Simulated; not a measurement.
## Single-point calculation of Li4NO

Li4NO (P4/mmm, 6 atoms in the cell), computed with DFT PBE, scalar-relativistic, plane waves, PAW, no spin polarisation.

The structure derives from a Materials Project entry. It belongs to a series of runs on one base structure; here: no spin polarisation.

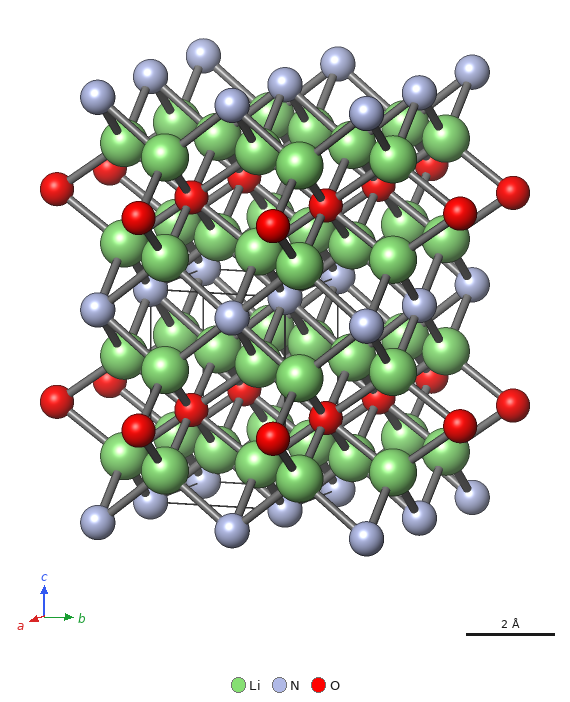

Fig. 1: The input geometry (ball-and-stick view of the cell of the calculation, repeated 2 × 2 × 2, seen slightly off an axis; bonded neighbours outside the cell are drawn too). Near neighbours in the crystal (not all of them lie inside the picture): Li has 2 N at 2.11 Å and 2 O at 2.03 Å; N has 8 Li at 2.11 Å; O has 8 Li at 2.03 Å.

### Input
```yaml
crystal:
  lattice:
    - [3.312866, 0.0, 0.0]
    - [0.0, 3.312866, 0.0]
    - [0.0, 0.0, 4.936518]
  atoms:
    - { symbol: Li, position: [0.0, 0.5, 0.263848] }
    - { symbol: Li, position: [0.5, 0.0, 0.736152] }
    - { symbol: Li, position: [0.0, 0.5, 0.736152] }
    - { symbol: Li, position: [0.5, 0.0, 0.263848] }
    - { symbol: "N", position: [0.0, 0.0, 0.0] }
    - { symbol: O, position: [0.5, 0.5, 0.5] }
basis:
  ecutwfc: 420
kpoints:
  mp_grid: { grid: [10, 10, 8] }
hamiltonian:
  xc: pbe
scf:
  occupations: { method: gaussian, width: 0.1 }
  lower_state_search: "off"
output:
  forces: true
  stress: true
  eigenvalues: true
```

Hardware: 1 thread of AMD EPYC (Zen 3), 24 GiB of memory available, shared host.

Run as:
```bash
dft run input.yaml --threads 1 --pin off --max-ram 2560MiB --backend cpu --events-out ev --progress --plain --runs-dir out
```

### What the program printed
```
Engine: dft, x86_64-unknown-linux-gnu
Pseudopotentials: kind: paw
Pseudopotential: Li, paw, valence charge 3, recommended cutoff 420 eV (normal), Li.paw
Pseudopotential: N, paw, valence charge 5, recommended cutoff 420 eV (normal), N.paw
Pseudopotential: O, paw, valence charge 6, recommended cutoff 420 eV (normal), O.paw
Functional definition: PBE
  parameter kappa = 0.804
  parameter beta = 0.06672455060314922
  exchange = pbe_x(kappa = kappa, mu = beta*pi^2/3)
  correlation = pbe_c(beta = beta)
Crystal: 6 atoms, lattice volume = 54.179 Å³
Basis set: ecut = 420 eV, 1057 PW (Γ), exchange–correlation on 48×48×72 points (8 copies of the dense FFT grid, shifted against one another)
Bands: 18, of which v1, the nominal top of the filled ones, is band 12 counted from 1 (11 counted from 0)
Symmetry: 16 space group operations
Space group: P4/mmm (ITA 123), of the structure as read, at distance tolerance 3.8e-5 Å
k-points: 105 of 800
Non-local potential: Li, projectors of the file, l = 0: 3, l = 1: 2, l = 2: 1
Non-local potential: N, projectors of the file, l = 0: 2, l = 1: 2, l = 2: 1
Non-local potential: O, projectors of the file, l = 0: 2, l = 1: 2, l = 2: 1
PAW form: soft (Blöchl's): semilocal exchange-correlation on the pseudo side does not see the compensation charge
PAW one-centre angular grid: Li, 110 points (default); XC on 64 Gauss nodes
PAW one-centre angular grid: N, 110 points (default); XC on 64 Gauss nodes
PAW one-centre angular grid: O, 110 points (default); XC on 64 Gauss nodes
Initial density: superposition of atomic densities (neutral atoms: chi_scale 0, normalization atom), corrected by the library's trained network
Initial wavefunctions: pseudopotential atomic-orbital guess
Functional: x = pbe(κ = 0.804, μ = 0.2195149727645171), c = pbe(β = 0.06672455060314922)
SCF iter   1: F=—  HF=-1773.225463 eV  |F-HF|=—  |Δ(HF+E_count)|=         —  Δρ=7.68e-3  dr2=4.95e-2  ethr=1.77e-3  ⟨swp⟩=4.7  Hψ=8186  notcnv=0
preconditioner: auto → Kerker (q_TF=auto, 2.365 Å⁻¹)  [metal: Δε(μ)=0.009 eV  Ē_g=13.439 eV  σ=0.100 eV  W_gap=0.05  n_scr=14 (ndim 8)  ℏωp=19.5 eV  f_vac=0.000  D(μ)=2.05/eV (n_scr^D=16)]
SCF iter   2: F=—  HF=-1773.217693 eV  |F-HF|=—  |Δ(HF+E_count)|=   7.77e-3  Δρ=3.97e-3  dr2=2.00e-2  ethr=2.15e-4  ⟨swp⟩=1.0  Hψ=2730  notcnv=0
SCF iter   3: F=—  HF=-1773.213091 eV  |F-HF|=—  |Δ(HF+E_count)|=   4.60e-3  Δρ=1.36e-3  dr2=1.89e-3  ethr=8.70e-5  ⟨swp⟩=1.9  Hψ=1856  notcnv=0
SCF iter   4: F=—  HF=-1773.212649 eV  |F-HF|=—  |Δ(HF+E_count)|=   4.43e-4  Δρ=5.06e-4  dr2=4.49e-4  ethr=8.23e-6  ⟨swp⟩=1.8  Hψ=1997  notcnv=0
SCF iter   5: F=—  HF=-1773.212543 eV  |F-HF|=—  |Δ(HF+E_count)|=   1.06e-4  Δρ=1.90e-4  dr2=3.55e-5  ethr=1.95e-6  ⟨swp⟩=2.0  Hψ=2289  notcnv=0
SCF iter   6: F=—  HF=-1773.212509 eV  |F-HF|=—  |Δ(HF+E_count)|=   3.41e-5  Δρ=5.61e-5  dr2=4.12e-6  ethr=1.54e-7  ⟨swp⟩=2.7  Hψ=2559  notcnv=0  defer=18
SCF iter   7: F=—  HF=-1773.212509 eV  |F-HF|=—  |Δ(HF+E_count)|=   1.25e-7  Δρ=2.18e-5  dr2=4.03e-7  ethr=1.79e-8  ⟨swp⟩=2.2  Hψ=2403  notcnv=0  defer=19
SCF iter   8: F=-1773.212509 eV  HF=-1773.212509 eV  |F-HF|=4.43e-9  |Δ(HF+E_count)|=   8.99e-8  Δρ=6.54e-6  dr2=2.13e-8  ethr=4.35e-10  ⟨swp⟩=7.3  Hψ=7737  notcnv=0
SCF 1 converged in 8 iterations: F = -1773.212509 eV  dr2 = 2.13e-8
  greatest PAW one-centre occupation: 1.000 electrons in one spin orbital (limit 2), on the Li atom at site 2 (counted from 0), in its partial waves of l = 0
```

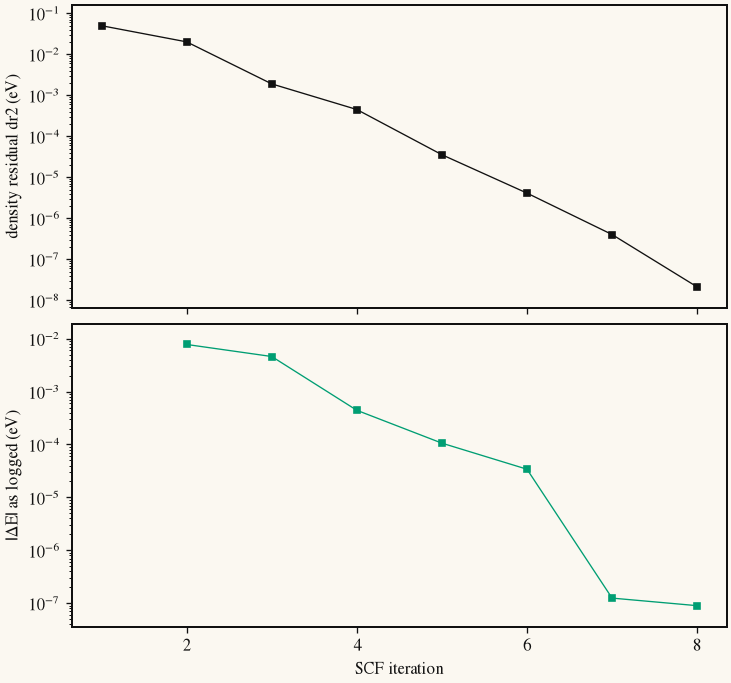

Fig. 2: Convergence of the self-consistent field: density residual dr2 and size of the energy change against the SCF iteration. The residual falls at every step.

```
SCF converged after 8 iterations
Free energy (F): -1773.212509 eV
Harris-Foulkes:  -1773.212509 eV  (|F-HF|=4.43e-9)
Internal energy: -1773.200891 eV  (E = F + TS)
E sigma→0 (E₀):  -1773.206700 eV
Entropy (-TS):   -0.011618 eV (-1.936 meV/atom)
Fermi energy:    3.000019 eV
--- Per-component energies (eV) ---
  E_band       = -350.716766
  E_kinetic    = 394.057316
  E_local      = -1019.794991  (includes V_loc(G=0)·N_el)
  E_nonlocal   = -38.238300
  E_hartree    = 322.952289
  E_xc         = -178.618683
  E_vxc        = -228.145154  (∫ρ·V_xc dr)
  E_paw        = -368.722205  (= ΣΔE_a)
  E_vpaw       = -104.502052  (= ΣTr[D̂ρ^β])
  E_aug_tail   = 0.002680  (compensation charges beyond the density's cutoff)
  E_ewald      = -884.838995
  E_smearing   = -0.011618  (= −TS)
  E_closure    = 0.000000  (closes the sum)
  Σ components = -1773.212509   (vs F -1773.212509, Δ=0.00e0)
--- Forces (eV/Å), atoms counted from 1 ---
  atom   1  Li     0.00000000     0.00000000    -0.00848905
  atom   2  Li     0.00000000     0.00000000     0.00848905
  atom   3  Li     0.00000000     0.00000000     0.00848905
  atom   4  Li     0.00000000     0.00000000    -0.00848905
  atom   5  N     -0.00000000    -0.00000000     0.00000000
  atom   6  O      0.00000000     0.00000000     0.00000000
  max |Σ_I F_I| component: 8.33e-17 eV/Å
--- Stress (GPa, compression-positive) ---
       -2.240315       0.000000       0.000000
        0.000000      -2.240315       0.000000
        0.000000       0.000000      -0.578304
  P = ⅓ Tr σ = -1.6863 GPa (-16.863 kbar)
--- Band table (eV; the first three rows and the last of 105) ---
  k-point 0: bands = ["-40.6438", "-40.5625", "-40.4420", "-40.3836", "-13.0534", "-8.7610", "0.9572", "1.2905", "1.2905", "3.0335", "3.2951", "3.2951", "7.0634", "8.1838", "13.5005", "13.5005", "13.8218", "15.6061"]
  k-point 1: bands = ["-40.6413", "-40.5649", "-40.4403", "-40.3853", "-13.0528", "-8.7627", "0.9928", "1.3144", "1.3144", "2.9175", "3.2556", "3.2556", "7.2015", "8.2928", "13.5608", "13.5608", "13.9133", "15.5238"]
  k-point 2: bands = ["-40.6346", "-40.5717", "-40.4357", "-40.3900", "-13.0515", "-8.7667", "1.0938", "1.3765", "1.3765", "2.6391", "3.1569", "3.1569", "7.5432", "8.5603", "13.7279", "13.7279", "14.1804", "15.3039"]
  k-point 104: bands = ["-40.5165", "-40.5165", "-40.4855", "-40.4855", "-12.9130", "-8.2694", "0.6140", "0.7618", "0.7618", "1.4967", "1.7611", "1.7611", "9.2536", "9.4336", "11.7758", "12.2850", "15.8202", "15.8202"]
```

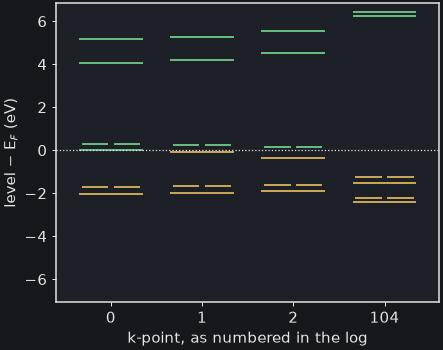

Fig. 3: Kohn–Sham levels near the Fermi level (dotted) at the few k-points that the log prints; levels within 0.02 eV of each other stand side by side. The system is metallic on the full mesh.

### Key numbers

| quantity | value |
| --- | --- |
| outcome | converged |
| space group (tolerance 0.01 Å) | P4/mmm (123) |
| electrons treated | 23 |
| free energy | −1773.2125 eV |
| Fermi energy | 3.000 eV |
| gap on the k-point mesh | none (metallic) |
| pressure | −1.69 GPa |
| largest force (length of the vector) | 0.008 eV/Å |
| wall time | 3.7 s |
| peak memory | 0.39 GiB |

### Remarks

The cell holds an odd number of electrons but the run has no spin polarisation, so it comes out as a metal.
